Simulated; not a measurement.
# Lattice vibrations of KCl along high-symmetry lines

Sylvite (KCl) in the cubic space group Fm3̄m, with a = 6.077 Å. Frequencies computed with LDA from displaced atoms in supercells that cover a 6 × 6 × 6 mesh of wavevectors (a plane-wave cutoff of 420 eV and 6 × 6 × 6 k-points for the unit cell), at the computed lattice constants. The density of states beside it is slightly smoothed.

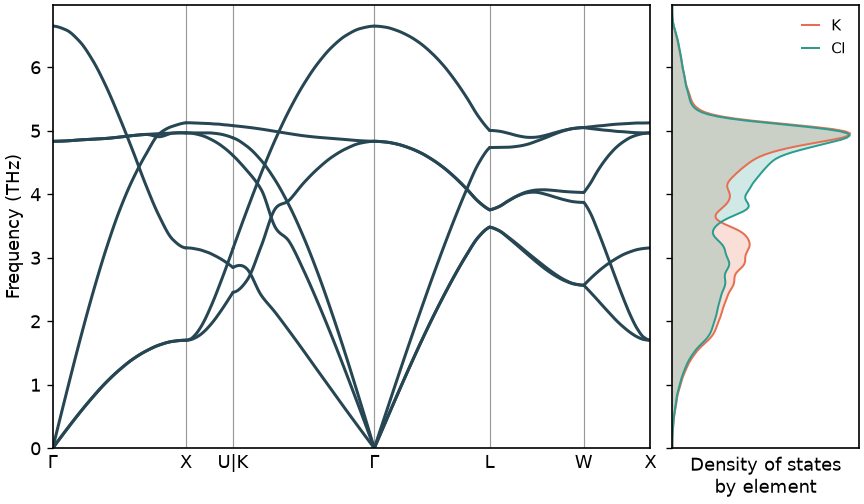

The primitive cell holds two atoms, which makes six branches: three acoustic ones and three optical ones. The density of states peaks near 4.92 THz; half of all modes lie below 4.05 THz. The slopes of the acoustic branches next to Γ give speeds of sound towards X of 1.7 km/s for the two transverse waves and 5.1 km/s for the longitudinal one. The zero-point energy comes to 23.6 meV per atom. The LO–TO splitting is included. It puts the highest mode at Γ, approached from X, at 6.65 THz; without it all modes there would lie at 4.83 THz or below.

| point | frequencies (THz) |
| --- | --- |
| Γ | 0.00 (3×), 4.83 (2×), 6.65 |
| X | 1.70 (2×), 3.15, 4.96 (2×), 5.12 |
| U, K | 2.46, 2.85, 3.14, 4.61, 4.89, 5.08 |
| L | 3.48 (2×), 3.75 (2×), 4.73, 5.00 |
| W | 2.57 (2×), 3.87, 4.03, 5.05 (2×) |

Measured cost: 35 min on 4 threads of Arm Neoverse V1, shared host (finite-displacement phonons and thermal conductivity, LDA, KCl, 2 atoms in the unit cell, k-mesh 6×6×6, cutoff 420 eV, q-mesh 6×6×6, third-order supercell 3×3×3, dense mesh 17×17×17).
